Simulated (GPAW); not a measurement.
Input

```
from ase import Atoms
from ase.dft.bandgap import bandgap
from ase.io import write
from ase.units import Bohr, GPa
from gpaw import GPAW, PW
from gpaw.elf import elf_from_dft_calculation

atoms = Atoms(['Cd', 'Cd', 'S', 'S'],
              cell=[[4.15, 0.0, 0.0],
                    [-2.075, 3.5940054257, 0.0],
                    [0.0, 0.0, 6.737]],
              scaled_positions=[[0.6666666667, 0.3333333333, 0.5],
                                [0.3333333333, 0.6666666667, 0.0],
                                [0.6666666667, 0.3333333333, 0.875],
                                [0.3333333333, 0.6666666667, 0.375]],
              pbc=True)

calc = GPAW(mode=PW(510),
            xc='LDA',
            kpts={'size': (4, 4, 2), 'gamma': True},
            occupations={'name': 'fermi-dirac', 'width': 0.01},
            nbands=31,
            convergence={'density': 1e-05, 'energy': 1e-05},
            maxiter=150,
            txt='gpaw.txt')
atoms.calc = calc
energy = atoms.get_potential_energy()
forces = atoms.get_forces()
stress = atoms.get_stress()
calc.write('gs.gpw')
write('result.traj', atoms)
print(f'Energy: {energy:.6f} eV')
print('Forces (eV/A):')
print(forces.round(4))
print('Stress (GPa):', (stress / GPa).round(3))
print('Fermi level:', round(calc.get_fermi_level(), 4), 'eV')
print(f'Gap: {bandgap(calc)[0]:.4f} eV, direct: {bandgap(calc, direct=True)[0]:.4f} eV')

# fields on the real-space grid
write('density.cube', atoms, data=calc.get_pseudo_density() * Bohr**3)
write('potential.cube', atoms, data=calc.get_electrostatic_potential())
write('elf.cube', atoms, data=elf_from_dft_calculation(calc).data)
```

Command:

```sh
OMP_NUM_THREADS=1 python run.py
```

Below, planes, directions and counts refer to the conventional cell (a = 4.15 Å, b = 4.15 Å, c = 6.74 Å, α = 90.00°, β = 90.00°, γ = 120.00°).

Space group P6₃mc; computed pressure about −4 GPa in this cell.

These are results of GPAW 26.7.0, GPAW Kohn-Sham DFT of a periodic cell, LDA, GPAW PAW data sets (gpaw-data 1.2.1), not measurements.

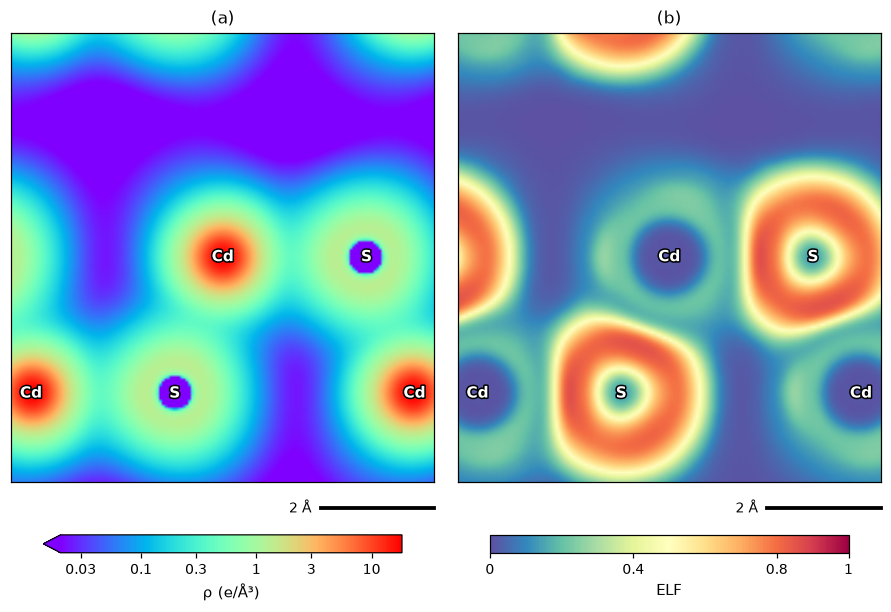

CdS. (a) valence charge density (pseudo); (b) ELF on the (110) plane of the conventional cell.

The density is the valence pseudo-density of a PAW calculation; it isn't the true density close to the nuclei.

What do the fields say about this system?

Answer.
- The plane passes through Cd and S nuclei.
- Cd–S (2.53 Å): ρ at the midpoint is about 0.43 e/Å³; the ELF peaks at about 0.85 in the valence shell of S, 0.9 Å from its nucleus, and is about 0.35 at the midpoint.
- Between the atoms the lowest density in this plane is 0.008 e/Å³.

Does the calculation give a band gap?

Answer. It is gapped, with a Kohn–Sham gap of 0.89 eV on the k-point mesh, an upper bound to the gap of this method.

Cost: the GPAW run behind this (4 atoms in its input) needed 14 s (wall time) on one thread of Arm Neoverse V2. The host was shared, so the time is rough.
